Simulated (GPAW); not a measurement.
# A resonance of the Se K edge of MgSe (P6_3mc) against bond length

The cell was scaled uniformly, with the atoms at fixed fractional places, and the Se K spectrum of atom 1 (4 Mg at 2.57 Å (tetrahedral, site symmetry 3m) at V × 1) was computed each time (GPAW, LDA, full core hole (charged cell), 12-atom cell with 7.3 Å between holes, 2×2×2 k points, dipole transitions, Gaussian full width 2.33 eV up to 4 eV, rising linearly to 3.5 eV at 25 eV). One of the maxima over 12 eV that can be followed through the series is drawn at random; its energy counts from each run's own zero, the lowest empty level, and is refined by a parabola through three grid points.

| volume | nearest distance R (Å) | maximum (eV) |
| --- | --- | --- |
| V × 0.91 | 2.495 | 14.02 |
| V × 0.97 | 2.548 | 13.71 |
| V × 1 | 2.574 | 13.57 |
| V × 1.03 | 2.600 | ? |

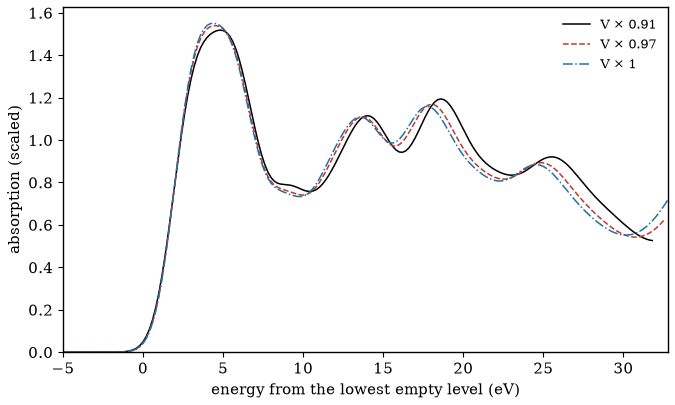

The spectra of the runs whose value is given.

A scattering resonance should follow E = a + b/R². Fit this to the given rows and predict the maximum at V × 1.03.

With x = 1/R²: 0.16064, 0.15403 and 0.15093 Å⁻², mean 0.15520; the mean of E is 13.767 eV. Σ(x − x̄)(E − Ē) = 0.002284 and Σ(x − x̄)² = 4.92e-05, so b = 46.4 eV Å² and a = 13.767 − 46.4 × 0.15520 = 6.56 eV. The line passes the given rows within 0.00 eV. At R = 2.600 Å, x = 0.14793 and E = 13.43 eV. The run gives 13.45 eV: the extrapolation misses by -0.02 eV, against a total move of 0.57 eV over the series. The offset a shouldn't be read as the rule's energy origin: the zero itself moves with volume. Over so small a range of R any smooth trend fits this form. The script folds with a Gaussian, whereas the core hole's own line is a Lorentzian, so the onset is too steep and the first peak too high. The mesh is coarse (0.52 Å⁻¹ between points), so small maxima may be mesh ripples.

Measured cost of this study's runs, whether or not they are used above (GPAW, LDA, MgSe, cutoff 430 eV), all on 2 MPI ranks of Arm Neoverse V2, shared host:

| run | atoms | k-mesh | spectrum's k-mesh | empty bands | core hole | wall time |
| --- | --- | --- | --- | --- | --- | --- |
| SCF | 4 | 7×7×4 | – | – | – | 43 s |
| core-level spectrum | 12 | 2×2×2 | 2×2×2 | 190 | FCH | 3.7 min |
| core-level spectrum | 12 | 2×2×2 | 2×2×2 | 173 | FCH | 3.2 min |
| core-level spectrum | 12 | 2×2×2 | 2×2×2 | 184 | FCH | 3.6 min |
| core-level spectrum | 12 | 2×2×2 | 2×2×2 | 196 | FCH | 4 min |

[Hosts, paths, dates, database ids (printed as entryN), source tags and the programs' standing remarks are cut or masked in the printed files.]

[Lists of maxima count a maximum above −3 eV only where it reaches 4 % of the highest in the window and stands out from its surroundings by 2 % of it (1.5 % where it reaches 55 %); shoulders and weaker maxima are passed over, and of the rest the first, up to two pre-edge ones and the few strongest are named.]
